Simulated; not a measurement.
# Trilayer MgCl2 in a field along the normal: induced dipole (PBEsol)

A gate puts a field across trilayer MgCl2. How large is the induced dipole, and what happens to the gap?

All values are computed: unnamed code, PBEsol, plane waves, no spin–orbit coupling; sawtooth field with a dipole correction, atoms held at their zero-field places, cell area 15.47 Å². The field is the one in the vacuum. Energy changes count from the zero-field run.

```
field (V/Å)  dipole (e·Å)  energy change (meV)  gap on the path (eV)
       0.05         0.040                 -1.0                  4.82
        0.1             ?                    ?                     ?
        0.2         0.160                -16.0                  4.35
        0.3         0.241                -36.1                  3.98
        0.4         0.321                -64.2                  3.58
```

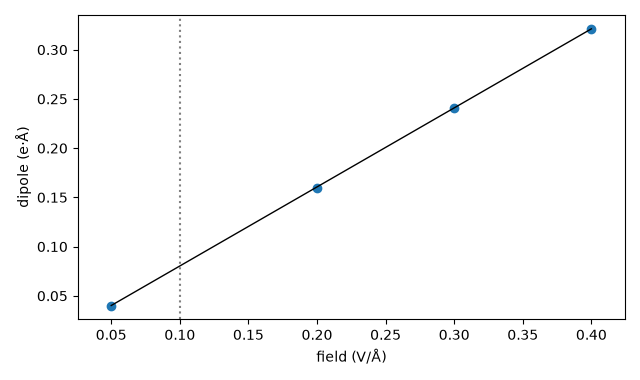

The shown rows (points), the fit (line) and the place of the withheld row (dotted).

**Fit.** A least-squares line through the shown values, as rounded, is dipole = 0.000 + 0.803 × field (V/Å); it misses them by 0.001 e·Å at most. The fit misses the rows by 0.000 e·Å on average, and their plain mean by 0.090 e·Å, so the fit does better. The slope is the electronic polarisability of the cell, α = 0.803 e·Å²/V. It also sets the energy, −αF²/2 for a sheet without a dipole of its own: -64.2 meV at 0.4 V/Å. From the weakest to the strongest field the gap on the path changes by -1.24 eV, since the field shifts the levels of one sheet against the other.

**The withheld row.** The prediction is 0.000 + 0.803 × (0.1) = 0.080 e·Å. The run gave dipole 0.080 e·Å, energy change -4.0 meV, gap on the path 4.68 eV. The miss in dipole is +0.000 e·Å, within the scatter of the fitted rows. The mean of the shown rows would have missed by -0.111 e·Å.

Ions don't move, so the lattice part of the screening is missing; semilocal functionals overestimate polarisabilities somewhat.

Measured cost of this study's runs, whether or not they are used above (MgCl2, 9 atoms, cutoff 420 eV), all on 4 threads of Arm Neoverse V2, shared host:

| run | level | k-mesh | runs | wall time |
| --- | --- | --- | --- | --- |
| relaxation of atoms | PBEsol+D3(BJ) | 6×6×1 | 1 | 19 s |
| SCF, states at listed k-points and DOS | PBEsol | 8×8×1 | 1 | 34 s |
| SCF and bands | PBEsol | 8×8×1 | 5 | 40 to 42 s each |

[Logs are printed without paths, hosts, clocks, repeated set-up lines and the standing remarks that a program may print on its own settings, such as how far it seeks lower states.]
